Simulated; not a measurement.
## Single-point calculation of Al₂O₃

The run: single-point calculation of Al₂O₃ (P1, 10 atoms in the cell). Method and program: DFT LDA, scalar-relativistic, plane waves, PAW, no spin polarisation.

The structure derives from a Materials Project entry. It belongs to a series of runs on one base structure; here: all Al atoms moved 0.04 A in one direction. Figures and captions count atoms from 1; the log counts them from 0 in places.

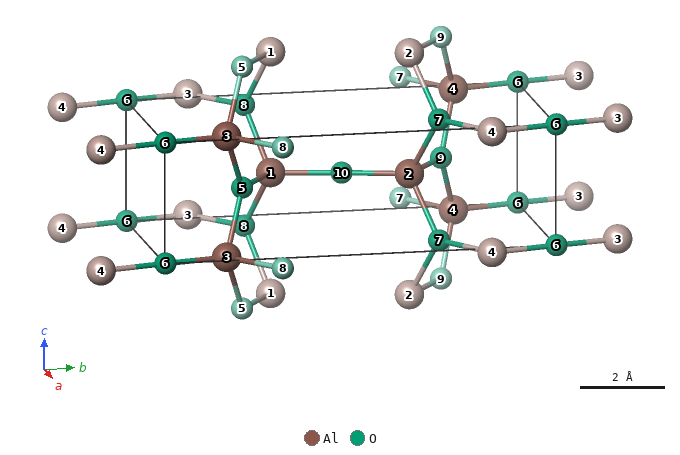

Figure 1. The structure (ball-and-stick view of the cell of the calculation, seen slightly off an axis; neighbours outside the cell are drawn fainter; atoms are numbered from 1 in the order of the input). An atom can appear more than once, as a periodic image.

## The input
```yaml
crystal:
  lattice:
    - [4.5925857122, 0.0, 0.0]
    - [0.0, 9.5731211374, 0.0]
    - [0.0, 0.0, 2.9745879034]
  atoms:
    - { symbol: Al, position: [0.4126521344, 0.3287102605, 0.4973147027] }
    - { symbol: Al, position: [0.5848944356, 0.6667103873, 0.4973147027] }
    - { symbol: Al, position: [0.9126521344, 0.1667103873, -0.0026852973] }
    - { symbol: Al, position: [0.0848944356, 0.8287102605, -0.0026852973] }
    - { symbol: O, position: [0.7323732351, 0.2242126615, 0.5017901982] }
    - { symbol: O, position: [0.00081781, 0.0015264508, 0.0017901982] }
    - { symbol: O, position: [0.7692623849, 0.7242126615, 0.0017901982] }
    - { symbol: O, position: [0.2323732351, 0.2788402401, 0.0017901982] }
    - { symbol: O, position: [0.2692623849, 0.7788402401, 0.5017901982] }
    - { symbol: O, position: [0.50081781, 0.5015264508, 0.5017901982] }
basis:
  ecutwfc: 420
kpoints:
  mp_grid: { grid: [6, 4, 8] }
hamiltonian:
  xc: lda
scf:
  occupations: { method: gaussian, width: 0.05 }
output:
  forces: true
  stress: true
  eigenvalues: true
```

Hardware: 2 threads of Intel Xeon @ 2.50GHz (Skylake/Cascade Lake), 192 GiB of memory available, shared host.

Run as:
```bash
dft run input.yaml --threads 2 --pin off --max-ram 5120MiB --backend cpu --events-out ev --progress --plain --runs-dir out
```

## Output
```
Engine: dft, x86_64-unknown-linux-gnu
Pseudopotentials: kind: paw
Pseudopotential: Al, paw, valence charge 3, recommended cutoff 420 eV (normal), Al.paw
Pseudopotential: O, paw, valence charge 6, recommended cutoff 420 eV (normal), O.paw
Functional definition: SPW92
  exchange = slater_x
  correlation = pw_c
Crystal: 10 atoms, lattice volume = 130.779 Å³
Basis set: ecut = 420 eV, 2557 PW (Γ)
Bands: 34, of which v1, the nominal top of the filled ones, is band 24 counted from 1 (23 counted from 0)
Symmetry: 1 space group operations
Space group: P1 (ITA 1), of the structure as read, at distance tolerance 5.1e-5 Å
k-points: 100 of 192 (time reversal used)
Non-local potential: Al, projectors of the file, l = 0: 2, l = 1: 2, l = 2: 1
Non-local potential: O, projectors of the file, l = 0: 2, l = 1: 2, l = 2: 1
PAW form: soft (Blöchl's): semilocal exchange-correlation on the pseudo side does not see the compensation charge
PAW frozen core: Al, regenerated for the run's functional, and the local potential with it (the file was generated under x = pbe(κ = 0.804, μ = 0.2195149727645171), c = pbe(β = 0.06672455060314922))
PAW frozen core: O, regenerated for the run's functional, and the local potential with it (the file was generated under x = pbe(κ = 0.804, μ = 0.2195149727645171), c = pbe(β = 0.06672455060314922))
PAW one-centre angular grid: Al, 110 points (default); XC on 64 Gauss nodes
PAW one-centre angular grid: O, 110 points (default); XC on 64 Gauss nodes
Initial density: superposition of atomic densities (neutral atoms: chi_scale 0, normalization atom), corrected by the library's trained network
Initial wavefunctions: pseudopotential atomic-orbital guess
Functional: x = slater, c = lda
SCF iter   1: F=—  HF=-5397.749032 eV  |F-HF|=—  |Δ(HF+E_count)|=         —  Δρ=1.36e-2  dr2=2.34e-1  ethr=1.77e-3  ⟨swp⟩=6.8  Hψ=17718  notcnv=0  defer=30
preconditioner: auto → Resta (q_TF=auto, 2.309 Å⁻¹)  ε∞=3.2  [insulator: Δε(μ)=3.309 eV  Ē_g=15.107 eV  σ=0.050 eV  W_gap=1.00  n_scr=22 (ndim 8)  ℏωp=22.5 eV  f_vac=0.139  D(μ)=0.00/eV (n_scr^D=0)  ε∞_Penn≈3.2]
SCF iter   2: F=—  HF=-5397.682049 eV  |F-HF|=—  |Δ(HF+E_count)|=   6.70e-2  Δρ=3.98e-3  dr2=7.69e-3  ethr=4.87e-4  ⟨swp⟩=2.5  Hψ=6803  notcnv=0  defer=294
SCF iter   3: F=—  HF=-5397.680140 eV  |F-HF|=—  |Δ(HF+E_count)|=   1.91e-3  Δρ=1.70e-3  dr2=2.65e-3  ethr=1.60e-5  ⟨swp⟩=2.2  Hψ=4707  notcnv=0  defer=194
automatic band count: iteration 3 solves 33 bands in place of 34: the levels show a gap, and the empty bands left out lie too high to hold charge; the band table lists the bands solved (type scf.n_extra_bands for more)
SCF iter   4: F=—  HF=-5397.679863 eV  |F-HF|=—  |Δ(HF+E_count)|=   2.76e-4  Δρ=1.10e-3  dr2=1.29e-3  ethr=5.52e-6  ⟨swp⟩=2.5  Hψ=4545  notcnv=0  defer=194
SCF iter   5: F=—  HF=-5397.679562 eV  |F-HF|=—  |Δ(HF+E_count)|=   3.01e-4  Δρ=2.11e-4  dr2=8.56e-5  ethr=2.69e-6  ⟨swp⟩=2.5  Hψ=5048  notcnv=0  defer=194
SCF iter   6: F=—  HF=-5397.679575 eV  |F-HF|=—  |Δ(HF+E_count)|=   1.23e-5  Δρ=3.40e-5  dr2=2.93e-6  ethr=1.78e-7  ⟨swp⟩=2.6  Hψ=4930  notcnv=0  defer=194
SCF iter   7: F=-5397.679576 eV  HF=-5397.679576 eV  |F-HF|=3.08e-8  |Δ(HF+E_count)|=   1.07e-6  Δρ=5.10e-6  dr2=5.19e-8  ethr=2.08e-10  ⟨swp⟩=9.5  Hψ=17300  notcnv=0
SCF 1 converged in 7 iterations: F = -5397.679576 eV  dr2 = 5.19e-8
  greatest PAW one-centre occupation: 0.856 electrons in one spin orbital (limit 2), on the O atom at site 9 (counted from 0), in its partial waves of l = 0
```

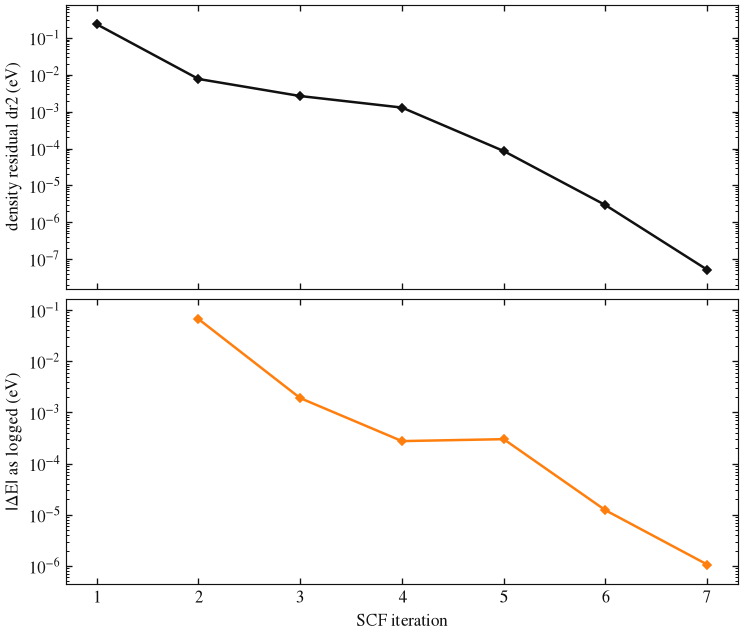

Figure 2. Convergence of the self-consistent field: density residual dr2 and size of the energy change against the SCF iteration. The residual falls at every step.

```
SCF converged after 7 iterations
Free energy (F): -5397.679576 eV
Harris-Foulkes:  -5397.679576 eV  (|F-HF|=3.08e-8)
Internal energy: -5397.679576 eV  (E = F + TS)
E sigma→0 (E₀):  -5397.679576 eV
Fermi energy:    4.783400 eV
--- Per-component energies (eV) ---
  E_band       = -187.845533
  E_kinetic    = 1165.494908
  E_local      = -2989.544250  (includes V_loc(G=0)·N_el)
  E_nonlocal   = 343.825166
  E_hartree    = 1109.431048
  E_xc         = -597.009792
  E_vxc        = -682.361199  (∫ρ·V_xc dr)
  E_paw        = -2662.905432  (= ΣΔE_a)
  E_vpaw       = -244.141889  (= ΣTr[D̂ρ^β])
  E_aug_tail   = 0.015514  (compensation charges beyond the density's cutoff)
  E_ewald      = -1767.791133
  E_core_change = 0.804395  (= ΣΔE_core)
  E_smearing   = -0.000000  (= −TS)
  E_closure    = -0.000000  (closes the sum)
  Σ components = -5397.679576   (vs F -5397.679576, Δ=0.00e0)
--- Forces (eV/Å), atoms counted from 1 ---
  atom   1  Al     0.27895176     1.06649868     0.26353754
  atom   2  Al     0.31886126     1.29013106     0.19566369
  atom   3  Al    -0.04449717     1.13817167     0.21273963
  atom   4  Al     0.06152126     0.99979671     0.24410866
  atom   5  O      0.13792635    -0.23736729    -0.21781866
  atom   6  O      0.35613195    -1.50795366     0.00204768
  atom   7  O     -0.42039308    -0.39513458    -0.20157876
  atom   8  O     -0.38493098    -0.36732543    -0.25966459
  atom   9  O      0.13786517    -0.23778656    -0.24158192
  atom  10  O     -0.44144064    -1.74900544     0.00254634
  max |Σ_I F_I| component: 2.52e-5 eV/Å
--- Stress (GPa, compression-positive) ---
        0.139389       0.035221       0.017666
        0.035221       0.564647      -0.056857
        0.017666      -0.056857       0.025773
  P = ⅓ Tr σ = 0.2433 GPa (2.433 kbar)
--- Band table (eV; the first three rows and the last of 100) ---
  k-point 0: bands = ["-15.9575", "-15.8637", "-14.6234", "-14.5767", "-13.2493", "-13.0961", "-4.1466", "-3.4857", "-1.6037", "-1.5359", "-1.0942", "-1.0156", "-0.8834", "-0.8694", "-0.8095", "-0.0798", "-0.0000", "0.6219", "1.0084", "1.3032", "1.6746", "2.4826", "2.9822", "3.0452", "6.5216", "8.3253", "9.2826", "9.3869", "9.9392", "10.8184", "12.2345", "13.1701", "13.3737"]
  k-point 1: bands = ["-15.8540", "-15.7645", "-14.6006", "-14.5567", "-13.2079", "-13.0597", "-3.9986", "-3.3608", "-1.6838", "-1.5131", "-1.4481", "-1.2284", "-1.0470", "-0.9573", "-0.7291", "-0.4733", "-0.2453", "0.6272", "0.9595", "1.2537", "1.7568", "2.4797", "2.5990", "2.7447", "7.0932", "8.7141", "9.4777", "9.8779", "10.3588", "10.9718", "12.7145", "13.0536", "13.1903"]
  k-point 2: bands = ["-15.5707", "-15.4938", "-14.5706", "-14.5304", "-13.1015", "-12.9739", "-3.6027", "-3.0166", "-2.3258", "-2.2242", "-1.9807", "-1.5708", "-1.1675", "-1.0499", "-1.0127", "-0.5343", "-0.4706", "0.5948", "0.8398", "1.0873", "1.9156", "1.9467", "2.1260", "2.4502", "8.3254", "9.3901", "9.8009", "10.7873", "11.0145", "11.1980", "12.9256", "13.1323", "13.6892"]
  k-point 99: bands = ["-14.8157", "-14.8118", "-14.7779", "-14.7693", "-12.8946", "-12.8931", "-3.9937", "-3.9662", "-3.7757", "-3.7490", "-1.2537", "-1.2278", "-1.1518", "-1.1219", "-0.6767", "-0.6746", "0.6782", "0.6909", "0.9134", "0.9202", "1.3685", "1.3796", "2.1807", "2.1849", "10.0314", "10.0607", "11.1662", "11.1777", "11.2527", "11.2653", "11.8807", "11.8824", "12.8356"]
```

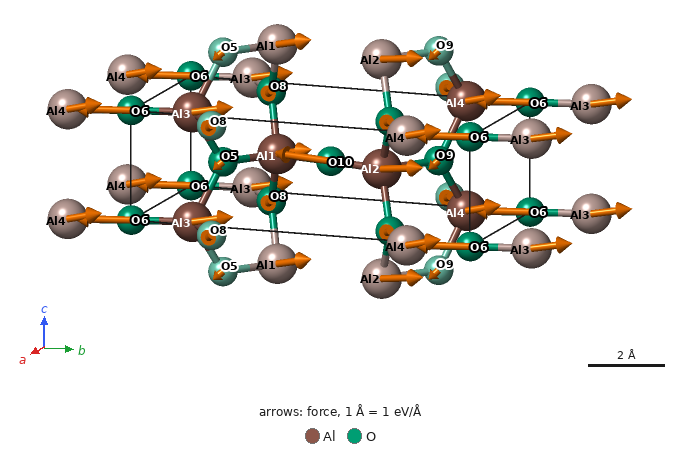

Figure 3. Forces on the atoms as orange arrows (ball-and-stick view of the cell of the calculation, seen slightly off an axis; neighbours outside the cell are drawn fainter; atoms are numbered from 1 in the order of the input). The largest act on O10 (1.80 eV/Å); O6 (1.55 eV/Å); Al2 (1.34 eV/Å); Al3 (1.16 eV/Å), among others. The geometry is not a stationary point of this energy.

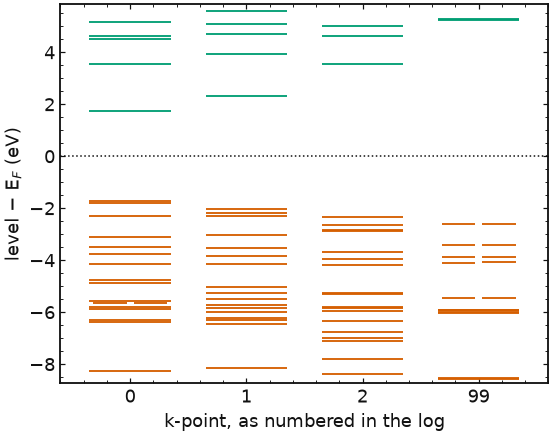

Figure 4. Kohn–Sham levels near the Fermi level (dotted) at the few k-points that the log prints; levels within 0.02 eV of each other stand side by side. Among these points the highest filled and lowest empty levels are 3.48 eV apart, which is the gap on the mesh.

## Summary

- outcome: converged
- space group (tolerance 0.01 Å): P1 (1)
- electrons treated: 48
- free energy: −5397.6796 eV
- Fermi energy: 4.783 eV
- gap on the k-point mesh: 3.48 eV
- pressure: 0.24 GPa
- largest force (length of the vector): 1.804 eV/Å
- wall time: 24 s (CPU time 48 s)
- peak memory: 0.62 GiB
